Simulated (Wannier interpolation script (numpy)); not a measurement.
# The intrinsic spin Hall effect of BaHg

BaHg, cubic, space group Pm3̄m (No. 221), with a = 4.179 Å. PBEsol with spin–orbit coupling in Quantum ESPRESSO, Wannier interpolation from 4 × 4 × 4 to 76 × 76 × 76 k-points, with Fermi occupations at 300 K. σ^z_xy is the flow along x of spin along z, driven by a field along y. Values are in (ħ/e) S/cm and double in the other common unit, ħ/2e. In this cubic crystal one number holds for every such set of perpendicular axes, up to the sign.

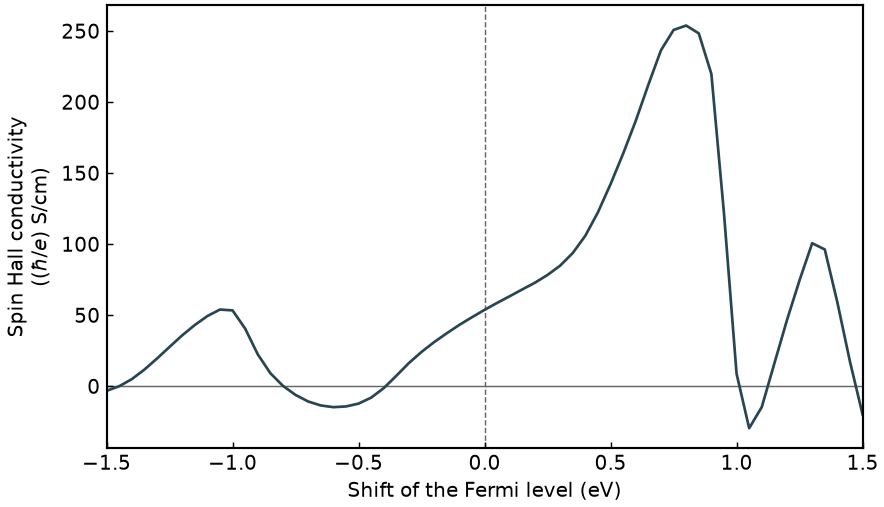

At the Fermi level the spin Hall conductivity is 54 (ħ/e) S/cm. It is sensitive to the filling: within 0.1 eV to either side it ranges from 43 to 63 (ħ/e) S/cm. The curve lies farthest from zero at +0.80 eV, with 254 (ħ/e) S/cm. The unnamed code, with its own potentials, gives 63 (ħ/e) S/cm for the same cell, so the digits say more than the method can. Small kinks in the curve can come from the finite mesh. Shifting the Fermi level leaves the bands as they are, which real doping does only roughly. This is the intrinsic part alone; skew scattering and side jump are left out. Whether BaHg takes this structure at room conditions isn't tested here.

Unless a measurement is named, the values are calculated.

Wall times in the study that this comes from, which may hold more runs than are used here (PBEsol, spin-orbit, BaHg, 2 atoms, cutoff 612.3 eV), on shared hosts:

| program | run | k-mesh | hardware | wall time |
| --- | --- | --- | --- | --- |
| Quantum ESPRESSO's pw.x | SCF | 5×5×5 | 2 MPI ranks of Arm Neoverse V1 | 27 s |
| Quantum ESPRESSO's pw.x | states at fixed density | 4×4×4 | 2 MPI ranks of Arm Neoverse V1 | 4.2 min |
| Wannier interpolation script | sums over meshes up to 76×76×76 | 4×4×4 | 2 threads of Arm Neoverse V1 | 55 s |

Each time is that of one step. Some steps read the files of earlier runs, which need not all be listed here.
